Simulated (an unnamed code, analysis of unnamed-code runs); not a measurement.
# Zn_Al in AlAs (F-43m), charge 0

One charge state (0) of a substitutional impurity in AlAs (F-43m), run in a cell of 64 host atoms with 1 Al taken out and 1 Zn put in.

Program: the unnamed code. Level of theory: plane-wave PAW DFT, PBE; relaxation and single points of a defect supercell. Results are calculated unless marked as measured.

**1. Set-up**

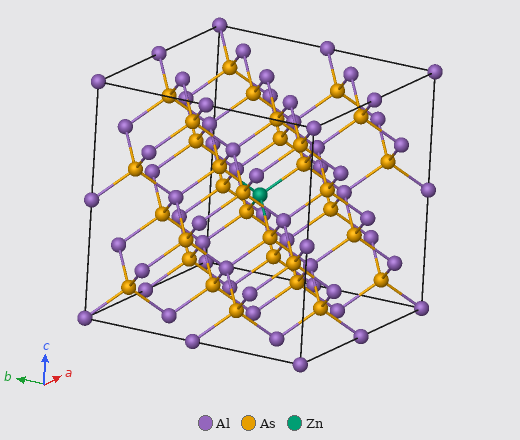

The cell as given, from a free direction (aluminium purple, arsenic orange, zinc teal). Bonds to atoms that aren't drawn are left out. Some periodic images of atoms are drawn too.

The cell holds 64 atoms: 31 Al, 32 As and 1 Zn. Its edges and angles: a = 11.456 Å, b = 11.456 Å, c = 11.456 Å, α = 90.0°, β = 90.0°, γ = 90.0°. It derives from AlAs (space group F-43m). Nearest the centre at fractional (0.500, 0.500, 0.500): Zn57 at 0.00 Å, As53 at 2.48 Å, As31 at 2.48 Å, As8 at 2.48 Å, As46 at 2.48 Å, Al59 at 4.05 Å, Al60 at 4.05 Å, Al58 at 4.05 Å.

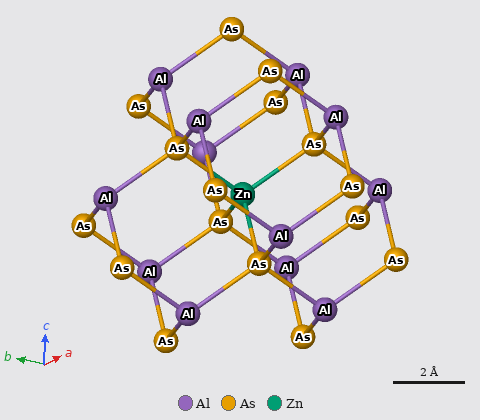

The atoms within 5 Å of the centre.

As a file:

```xyz
64
Lattice="11.4558 0.0000 0.0000 0.0000 0.0000 -11.4558 0.0000 11.4558 0.0000" Properties=species:S:1:pos:R:3 pbc="T T T"
Al    0.0000    0.0000    0.0000
Al    0.0000    2.8639   -2.8639
Al    2.8639    2.8639    0.0000
Al    2.8639    0.0000   -2.8639
As    1.4320    4.2959   -1.4320
As    1.4320    1.4320   -4.2959
As    4.2959    1.4320   -1.4320
As    4.2959    4.2959   -4.2959
Al    0.0000    5.7279    0.0000
Al    0.0000    8.5918   -2.8639
Al    2.8639    8.5918    0.0000
Al    2.8639    5.7279   -2.8639
As    1.4320   10.0238   -1.4320
As    1.4320    7.1599   -4.2959
As    4.2959    7.1599   -1.4320
As    4.2959   10.0238   -4.2959
Al    0.0000    0.0000   -5.7279
Al    0.0000    2.8639   -8.5918
Al    2.8639    2.8639   -5.7279
Al    2.8639    0.0000   -8.5918
As    1.4320    4.2959   -7.1599
As    1.4320    1.4320  -10.0238
As    4.2959    1.4320   -7.1599
As    4.2959    4.2959  -10.0238
Al    0.0000    5.7279   -5.7279
Al    0.0000    8.5918   -8.5918
Al    2.8639    8.5918   -5.7279
Al    2.8639    5.7279   -8.5918
As    1.4320   10.0238   -7.1599
As    1.4320    7.1599  -10.0238
As    4.2959    7.1599   -7.1599
As    4.2959   10.0238  -10.0238
Al    5.7279    0.0000    0.0000
Al    5.7279    2.8639   -2.8639
Al    8.5918    2.8639    0.0000
Al    8.5918    0.0000   -2.8639
As    7.1599    4.2959   -1.4320
As    7.1599    1.4320   -4.2959
As   10.0238    1.4320   -1.4320
As   10.0238    4.2959   -4.2959
Al    5.7279    5.7279    0.0000
Al    5.7279    8.5918   -2.8639
Al    8.5918    8.5918    0.0000
Al    8.5918    5.7279   -2.8639
As    7.1599   10.0238   -1.4320
As    7.1599    7.1599   -4.2959
As   10.0238    7.1599   -1.4320
As   10.0238   10.0238   -4.2959
Al    5.7279    0.0000   -5.7279
Al    5.7279    2.8639   -8.5918
Al    8.5918    2.8639   -5.7279
Al    8.5918    0.0000   -8.5918
As    7.1599    4.2959   -7.1599
As    7.1599    1.4320  -10.0238
As   10.0238    1.4320   -7.1599
As   10.0238    4.2959  -10.0238
Zn    5.7279    5.7279   -5.7279
Al    5.7279    8.5918   -8.5918
Al    8.5918    8.5918   -5.7279
Al    8.5918    5.7279   -8.5918
As    7.1599   10.0238   -7.1599
As    7.1599    7.1599  -10.0238
As   10.0238    7.1599   -7.1599
As   10.0238   10.0238  -10.0238
```

Known beforehand: the electronic dielectric constant, 9.50, and the static one, 11.56, from a response run on this crystal (DFPT, PBE) at that run's own cell.

The cell's shortest repeat is 11.5 Å.

The run is spin-polarised, with the moment locked to 1 μB.

**2. Relaxation, PBE**

Each atom starts 0.05 Å or so off its site in a random direction: a symmetric start keeps its symmetry, and would miss off-centre moves and Jahn–Teller distortions. Forces are taken at the zone centre alone. The electron count is odd, so at least one spin is unpaired; this run locks the moment at 1 μB.

The input, q0_M1.relax_smeared/input.yaml:

```yaml
crystal:
  lattice:
    - [5.72788361, 0.0, 0.0]
    - [0.0, 0.0, -5.72788361]
    - [0.0, 5.72788361, 0.0]
  atoms:
    - { symbol: Al, position: [0.0, 0.0, 0.0] }
    - { symbol: Al, position: [0.0, 0.5, 0.5] }
    - { symbol: Al, position: [0.5, 0.0, 0.5] }
    - { symbol: Al, position: [0.5, 0.5, 0.0] }
    - { symbol: As, position: [0.25, 0.25, 0.75] }
    - { symbol: As, position: [0.25, 0.75, 0.25] }
    - { symbol: As, position: [0.75, 0.25, 0.25] }
    - { symbol: As, position: [0.75, 0.75, 0.75] }
  supercell: [2, 2, 2]
  defects: [{ substitution: { at: 56, symbol: Zn } }]
basis:
  ecutwfc: 420
  xc_grid: 2
hamiltonian:
  xc: pbe
kpoints:
  mp_grid: { grid: [1, 1, 1] }
magnetization:
  spin_polarized: true
  initial_magnetization: 1
  spin_locking: { lock_magnetization: hard }
scf:
  occupations: { method: fermi_dirac, width: 0.01 }
  max_iter: 100
output:
  forces: true
  charged_corrections: { epsilon: 9.5, static_epsilon: 11.56 }
relax:
  f_tol: 0.01
  max_steps: 80
  random_displacement: { amplitude: 0.05, seed: 2343 }
checkpoint:
  write: "../q0_M1.relax_smeared.run"
  compress: false
  write_wavefunctions: true
  write_every: 100000
```

Launch:

```bash
$ dft run input.yaml --threads 4 --pin off --max-ram 14131MiB --backend cpu --events-out ev --progress --plain --runs-dir out
```

Numbers of over 12 decimals in the logs are rounded to 6 here.

Log:

```text
[... repeated set-up lines and file paths are left out, and long positions are rounded to six places ...]
Engine: dft, aarch64-unknown-linux-gnu
Pseudopotentials: kind: paw
Pseudopotential: Al, paw, valence charge 3, recommended cutoff 420 eV (normal), Al.paw
Pseudopotential: As, paw, valence charge 15, recommended cutoff 420 eV (normal), As.paw
Pseudopotential: Zn, paw, valence charge 12, recommended cutoff 420 eV (normal), Zn.paw
Functional definition: PBE
  parameter kappa = 0.804
  parameter beta = 0.066725
  exchange = pbe_x(kappa = kappa, mu = beta*pi^2/3)
  correlation = pbe_c(beta = beta)
Crystal: 64 atoms, lattice volume = 1503.393 Å³
Basis set: ecut = 420 eV, 29423 PW (Γ), exchange–correlation on 160×160×160 points (8 copies of the dense FFT grid, shifted against one another)
Bands: 357, of which v1, the nominal top of the filled ones, is band 293 counted from 1 (292 counted from 0)
Symmetry: 1 space group operations
k-points: 1
Non-local potential: Al, projectors of the file, l = 0: 2, l = 1: 2, l = 2: 1
Non-local potential: As, projectors of the file, l = 0: 2, l = 1: 2, l = 2: 3, l = 3: 1
Non-local potential: Zn, projectors of the file, l = 0: 2, l = 1: 2, l = 2: 3, l = 3: 1
PAW form: soft (Blöchl's): semilocal exchange-correlation on the pseudo side does not see the compensation charge
PAW one-centre angular grid: Al, 110 points (default); XC on 64 Gauss nodes
PAW one-centre angular grid: As, 590 points (default); XC on 64 Gauss nodes
PAW one-centre angular grid: Zn, 590 points (default); XC on 64 Gauss nodes
Initial density: superposition of atomic densities (chi_scale 0.1, normalization cell)
Starting moments: Σ|m| = 1 μB on 64 of 64 sites
Initial wavefunctions: pseudopotential atomic-orbital guess
Functional: x = pbe(κ = 0.804, μ = 0.219515), c = pbe(β = 0.066725)
SCF iter   1: F=—  HF=-175410.580767 eV  |F-HF|=—  |Δ(HF+E_count)|=         —  Δρ=1.95e-2 (↑1.95e-2 ↓1.90e-2)  dr2=3.10e1  dr2_m=1.61e-2  M=1.000 μB ∫|m|=1.005 μB  β_m=0.30  ethr=3.10e-3  ⟨swp⟩=5.0  Hψ=2504  notcnv=0  defer=80
preconditioner: auto → Kerker (q_TF=auto, 2.331 Å⁻¹)  [metal: Δε(μ)=0.010 eV  Ē_g=8.550 eV  σ=0.010 eV  W_gap=0.24  n_scr=340 (ndim 8)  ℏωp=15.6 eV  f_vac=0.000  D(μ)=47.57/eV (n_scr^D=364)]
spin=Collinear: Kerker preconditioning applied to the charge; magnetization (m = ρ↑ − ρ↓) channel mixes plain (no charge-response kernel on spin).
SCF iter   2: F=—  HF=-175407.655406 eV  |F-HF|=—  |Δ(HF+E_count)|=    2.93e0  Δρ=1.52e-2 (↑1.52e-2 ↓1.48e-2)  dr2=1.87e1  dr2_m=7.40e-3  M=1.000 μB ∫|m|=1.008 μB  β_m=0.65  ethr=3.10e-3  ⟨swp⟩=2.0  Hψ=838  notcnv=0  defer=94
SCF iter   3: F=—  HF=-175403.859588 eV  |F-HF|=—  |Δ(HF+E_count)|=    3.80e0  Δρ=6.22e-3 (↑5.76e-3 ↓6.22e-3)  dr2=1.72e0  dr2_m=1.24e-3  M=1.000 μB ∫|m|=1.061 μB  β_m=0.54  ethr=3.10e-3  ⟨swp⟩=2.0  Hψ=866  notcnv=0  defer=94
SCF iter   4: F=—  HF=-175403.178276 eV  |F-HF|=—  |Δ(HF+E_count)|=   6.81e-1  Δρ=2.10e-3 (↑2.10e-3 ↓2.03e-3)  dr2=2.90e-1  dr2_m=1.93e-4  M=1.000 μB ∫|m|=1.071 μB  β_m=0.68  ethr=2.93e-4  ⟨swp⟩=4.0  Hψ=1288  notcnv=0  defer=112
SCF iter   5: F=—  HF=-175403.301353 eV  |F-HF|=—  |Δ(HF+E_count)|=   1.23e-1  Δρ=9.73e-4 (↑9.73e-4 ↓9.72e-4)  dr2=8.72e-2  dr2_m=1.38e-5  M=1.000 μB ∫|m|=1.070 μB  β_m=0.69  ethr=4.95e-5  ⟨swp⟩=2.0  Hψ=1040  notcnv=0  defer=112
SCF iter   6: F=—  HF=-175403.358757 eV  |F-HF|=—  |Δ(HF+E_count)|=   5.74e-2  Δρ=3.72e-4 (↑3.72e-4 ↓3.66e-4)  dr2=1.50e-2  dr2_m=7.62e-6  M=1.000 μB ∫|m|=1.069 μB  β_m=0.85  ethr=1.49e-5  ⟨swp⟩=3.0  Hψ=892  notcnv=0  defer=112
SCF iter   7: F=—  HF=-175403.369684 eV  |F-HF|=—  |Δ(HF+E_count)|=   1.09e-2  Δρ=1.42e-4 (↑1.42e-4 ↓1.41e-4)  dr2=2.18e-3  dr2_m=1.50e-6  M=1.000 μB ∫|m|=1.067 μB  β_m=0.92  ethr=2.56e-6  ⟨swp⟩=2.0  Hψ=884  notcnv=0  defer=112
SCF iter   8: F=—  HF=-175403.370380 eV  |F-HF|=—  |Δ(HF+E_count)|=   6.96e-4  Δρ=2.97e-5 (↑2.89e-5 ↓2.97e-5)  dr2=4.00e-4  dr2_m=1.70e-7  M=1.000 μB ∫|m|=1.067 μB  β_m=0.95  ethr=3.73e-7  ⟨swp⟩=3.0  Hψ=1424  notcnv=0  defer=112
SCF iter   9: F=—  HF=-175403.370387 eV  |F-HF|=—  |Δ(HF+E_count)|=   6.72e-6  Δρ=2.00e-5 (↑1.96e-5 ↓2.00e-5)  dr2=2.25e-4  dr2_m=3.08e-8  M=1.000 μB ∫|m|=1.067 μB  β_m=0.84  ethr=6.83e-8  ⟨swp⟩=2.0  Hψ=1188  notcnv=0  defer=112
SCF iter  10: F=—  HF=-175403.370359 eV  |F-HF|=—  |Δ(HF+E_count)|=   2.77e-5  Δρ=1.55e-5 (↑1.52e-5 ↓1.55e-5)  dr2=8.46e-5  dr2_m=5.49e-9  M=1.000 μB ∫|m|=1.067 μB  β_m=0.89  ethr=3.84e-8  ⟨swp⟩=2.0  Hψ=908  notcnv=0  defer=112
SCF iter  11: F=—  HF=-175403.370348 eV  |F-HF|=—  |Δ(HF+E_count)|=   1.10e-5  Δρ=7.44e-6 (↑7.39e-6 ↓7.44e-6)  dr2=6.99e-6  dr2_m=1.43e-9  M=1.000 μB ∫|m|=1.067 μB  β_m=0.95  ethr=1.45e-8  ⟨swp⟩=2.0  Hψ=908  notcnv=0  defer=112
SCF iter  12: F=-175403.370348 eV  HF=-175403.370349 eV  |F-HF|=6.67e-7  |Δ(HF+E_count)|=   6.28e-7  Δρ=2.38e-6 (↑2.38e-6 ↓2.38e-6)  dr2=1.27e-6  dr2_m=2.64e-10  M=1.000 μB ∫|m|=1.067 μB  ethr=4.27e-10  ⟨swp⟩=4.0  Hψ=2091  notcnv=0
SCF 1 converged in 12 iterations: F = -175403.370348 eV  dr2 = 1.27e-6
  greatest PAW one-centre occupation: 0.999 electrons in one spin orbital (limit 2), on the As atom at site 45 (counted from 0), in its partial waves of l = 2
relax step   1: F+E_penalty+E_count = -175403.37034814 eV  Δ(F+E_penalty+E_count) = +0.000e0 eV  max|allowed force component| = 8.215e-1 eV/Å  Δτ_max = 0.0000 Å  (12 SCF iters, dr2 threshold 2.50e-6 eV, accepted)
[... the SCF cycles and remarks between the steps are left out from here to the last step ...]
relax step   2: F+E_penalty+E_count = -175404.05613495 eV  Δ(F+E_penalty+E_count) = -6.858e-1 eV  max|allowed force component| = 1.883e-1 eV/Å  Δτ_max = 0.0855 Å  (8 SCF iters, dr2 threshold 4.22e-5 eV, accepted)
relax step   3: F+E_penalty+E_count = -175404.09755901 eV  Δ(F+E_penalty+E_count) = -4.142e-2 eV  max|allowed force component| = 7.319e-2 eV/Å  Δτ_max = 0.0408 Å  (8 SCF iters, dr2 threshold 2.22e-6 eV, accepted)
relax step   4: F+E_penalty+E_count = -175404.09935380 eV  Δ(F+E_penalty+E_count) = -1.795e-3 eV  max|allowed force component| = 2.022e-2 eV/Å  Δτ_max = 0.0110 Å  (8 SCF iters, dr2 threshold 3.35e-7 eV, accepted)
relax step   5: F+E_penalty+E_count = -175404.09970721 eV  Δ(F+E_penalty+E_count) = -3.534e-4 eV  max|allowed force component| = 1.459e-2 eV/Å  Δτ_max = 0.0059 Å  (7 SCF iters, accepted)
relax step   6: F+E_penalty+E_count = -175404.10017664 eV  Δ(F+E_penalty+E_count) = -4.694e-4 eV  max|allowed force component| = 2.395e-2 eV/Å  Δτ_max = 0.0102 Å  (7 SCF iters, accepted)
relax step   7: F+E_penalty+E_count = -175404.10039102 eV  Δ(F+E_penalty+E_count) = -2.144e-4 eV  max|allowed force component| = 1.920e-2 eV/Å  Δτ_max = 0.0032 Å  (6 SCF iters, dr2 threshold 2.99e-7 eV, accepted)
relax step   8: F+E_penalty+E_count = -175404.10053932 eV  Δ(F+E_penalty+E_count) = -1.483e-4 eV  max|allowed force component| = 3.486e-3 eV/Å  Δτ_max = 0.0068 Å  (6 SCF iters, dr2 threshold 2.37e-7 eV, accepted)
iter 1 solved again at ethr=1.40e-12 eV; its pass at ethr=3.10e-3 eV (dr2=8.19e-9 eV) is discarded
SCF iter   1: F=—  HF=-175404.100539 eV  |F-HF|=—  |Δ(HF+E_count)|=         —  Δρ=4.54e-7 (↑3.35e-7 ↓4.54e-7)  dr2=8.21e-9  dr2_m=6.72e-10  M=1.000 μB ∫|m|=1.070 μB  β_m=0.30  ethr=1.40e-12  ⟨swp⟩=1.0  Hψ=1984  notcnv=0  defer=112
SCF iter   2: F=-175404.100539 eV  HF=-175404.100539 eV  |F-HF|=4.25e-9  |Δ(HF+E_count)|=   2.10e-9  Δρ=3.43e-7 (↑2.53e-7 ↓3.43e-7)  dr2=4.58e-9  dr2_m=4.06e-10  M=1.000 μB ∫|m|=1.070 μB  ethr=1.40e-12  ⟨swp⟩=3.0  Hψ=1317  notcnv=0
SCF 9 converged in 2 iterations: F = -175404.100539 eV  dr2 = 4.58e-9
relax step   9: F+E_penalty+E_count = -175404.10053932 eV  Δ(F+E_penalty+E_count) = -2.532e-9 eV  max|allowed force component| = 3.487e-3 eV/Å  Δτ_max = 0.0000 Å  (2 SCF iters, accepted)
NSCF: frozen V_eff on 1 k-points
the band table was solved once a step of the walk had ended and its energy, with any forces and stress, was formed, with the checks that follow a solve (2882 applications of the Hamiltonian). They found nothing against the state; [...]
SCF converged after 2 iterations
Magnetization: 1.0000 μB (293.0000 up, 292.0000 down)
Absolute magnetization: 1.0652 μB (∫|ρ↑−ρ↓|, with the PAW one-centre terms)
Spin contamination: 0.0003 ħ² per cell (⟨S²⟩ above its minimum at these occupations)
Per-site moments (μB) at R_I (Å): [(0.00139106, 1.022402), (0.00121433, 1.022025), (0.00171643, 1.022488), [... 61 left out ...]
Free energy (F): -175404.100539 eV
Harris-Foulkes:  -175404.100539 eV  (|F-HF|=4.25e-9)
Internal energy: -175404.092226 eV  (E = F + TS)
E sigma→0 (E₀):  -175404.096383 eV
Entropy (-TS):   -0.008313 eV (-0.130 meV/atom)
Fermi energy:    6.141546 (↑ 6.822758, ↓ 6.139697) eV
--- Per-component energies (eV) ---
  E_band       = -8680.592780
  E_kinetic    = 4145.127208
  E_local      = -70868.528006  (includes V_loc(G=0)·N_el)
  E_nonlocal   = -20520.269709
  E_hartree    = 37576.756999
  E_xc         = -3894.760253
  E_vxc        = -3475.210812  (∫ρ·V_xc dr)
  E_paw        = -75060.126441  (= ΣΔE_a)
  E_vpaw       = 6884.774484  (= ΣTr[D̂ρ^β])
  E_aug_tail   = -0.000146  (compensation charges beyond the density's cutoff)
  E_ewald      = -46782.291879
  E_smearing   = -0.008313  (= −TS)
  E_closure    = 0.000000  (closes the sum)
  Σ components = -175404.100539   (vs F -175404.100539, Δ=0.00e0)
--- Forces (eV/Å), atoms counted from 1 ---
  atom   1  Al    -0.00068557    -0.00004030     0.00059396
  atom   2  Al    -0.00038956     0.00054862     0.00128432
  [... 5 atoms left out ...]
  atom   8  As    -0.00218465    -0.00201805     0.00060754
  [... 18 atoms left out ...]
  atom  27  Al    -0.00058212    -0.00066119     0.00009165
  [... 3 atoms left out ...]
  atom  31  As    -0.00024082    -0.00136709     0.00218696
  [... 2 atoms left out ...]
  atom  34  Al     0.00040969     0.00072976    -0.00036020
  [... 7 atoms left out ...]
  atom  42  Al    -0.00017990    -0.00063914     0.00014207
  [... 1 atom left out ...]
  atom  44  Al    -0.00084069     0.00087657    -0.00057642
  [... 1 atom left out ...]
  atom  46  As     0.00022504    -0.00108894     0.00218900
  [... 6 atoms left out ...]
  atom  53  As     0.00042201    -0.00058583     0.00155941
  [... 3 atoms left out ...]
  atom  57  Zn     0.00142456     0.00168740    -0.00259997
  atom  58  Al     0.00009581     0.00090326     0.00033210
  [... 6 atoms left out ...]
  max |Σ_I F_I| component: 1.55e-5 eV/Å
--- Band table (eV) ---
  k-point 0 ↑: bands = ["-28.3707", "-28.3704", "-28.3702", "-28.3686", [... 349 left out ...] "11.5873", "11.6041", "11.6047", "11.6049"]
  k-point 0 ↓: bands = ["-28.3664", "-28.3661", "-28.3659", "-28.3637", [... 349 left out ...] "11.5915", "11.6093", "11.6094", "11.6095"]
--- Relaxed structure (9 steps of the walk, 9 accepted, 0 SCFs on fresh bases) ---
  F+E_penalty+E_count = -175404.10053932 eV   max|allowed force component| = 3.487e-3 eV/Å
  atoms:
    - { symbol: Al, position: [-5.122445760778294e-5, 0.000257, -0.000127] }
    - { symbol: Al, position: [-0.000241, 0.250401, 0.250093] }
    [... 5 atoms left out ...]
    - { symbol: As, position: [0.375672, 0.374182, 0.375611] }
    [... 18 atoms left out ...]
    - { symbol: Al, position: [0.250529, 0.502185, 0.749159] }
    [... 3 atoms left out ...]
    - { symbol: As, position: [0.375674, 0.624562, 0.625942] }
    [... 2 atoms left out ...]
    - { symbol: Al, position: [0.498010, 0.250963, 0.250422] }
    [... 7 atoms left out ...]
    - { symbol: Al, position: [0.500835, 0.251059, 0.749076] }
    [... 1 atom left out ...]
    - { symbol: Al, position: [0.749124, 0.251059, 0.500753] }
    [... 1 atom left out ...]
    - { symbol: As, position: [0.626002, 0.374201, 0.625954] }
    [... 6 atoms left out ...]
    - { symbol: As, position: [0.625963, 0.624544, 0.375625] }
    [... 3 atoms left out ...]
    - { symbol: Zn, position: [0.499032, 0.501104, 0.498994] }
    - { symbol: Al, position: [0.498022, 0.749725, 0.749154] }
    [... 6 atoms left out ...]
```

It took 3.2 min on 4 threads of Arm Neoverse V2, shared host; peak memory 3.1 GiB; 12 min of CPU time.

Relaxation path:

```csv
step,energy less that of the first step (eV),largest force component (eV/Å)
1,0.0000,0.8215
2,-0.6858,0.1883
3,-0.7272,0.0732
4,-0.7290,0.0202
5,-0.7294,0.0146
6,-0.7298,0.0239
7,-0.7300,0.0192
8,-0.7302,0.0035
9,-0.7302,0.0035
```

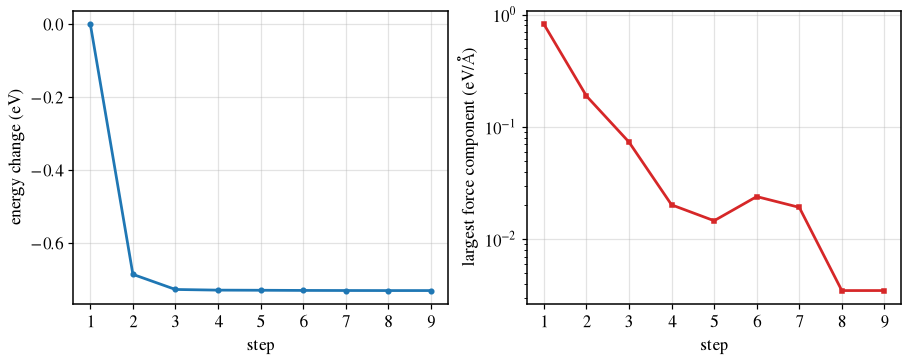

Energy and largest force along the relaxation.

The atoms that moved most (Å, from the sites as typed, ahead of the random displacement):

```csv
atom,dx,dy,dz,length
Al51,-0.010,0.005,-0.025,0.027
Al27,0.005,-0.010,-0.024,0.027
Al60,-0.010,-0.024,0.004,0.027
Al34,-0.024,0.004,-0.010,0.027
Al58,-0.024,-0.011,0.004,0.027
Al12,0.004,-0.024,-0.010,0.027
Al50,0.020,0.011,0.011,0.025
Al28,0.011,0.019,0.011,0.025
```

The largest force component ends at 0.0035 eV/Å, within the tolerance of 0.01 eV/Å. The energy fell by 0.73 eV, counted from the randomly displaced start.

Neighbours of Zn57 at the end:

```csv
atom,distance (Å)
As8,2.472
As53,2.472
As31,2.472
As46,2.519
Al19,4.017
Al28,4.018
Al50,4.018
Al27,4.039
Al12,4.040
Al34,4.040
Al51,4.040
Al58,4.040
Al60,4.040
Al42,4.051
Al44,4.051
Al59,4.051
```

(Part 1 of 2 ends here.)

[Logs are printed without paths, hosts, clocks, repeated set-up lines and the standing remarks that a program may print on its own settings, such as how far it seeks lower states.]

[Hosts, paths, dates, database ids (printed as entryN), source tags and the programs' standing remarks are cut or masked in the printed files.]

[A defect's name tells the site on which it was built; relaxed atoms can leave that site.]

[For some hosts the program warned that the k-mesh of the response run may be too coarse for force constants and the static dielectric constant; such warnings are not shown here.]
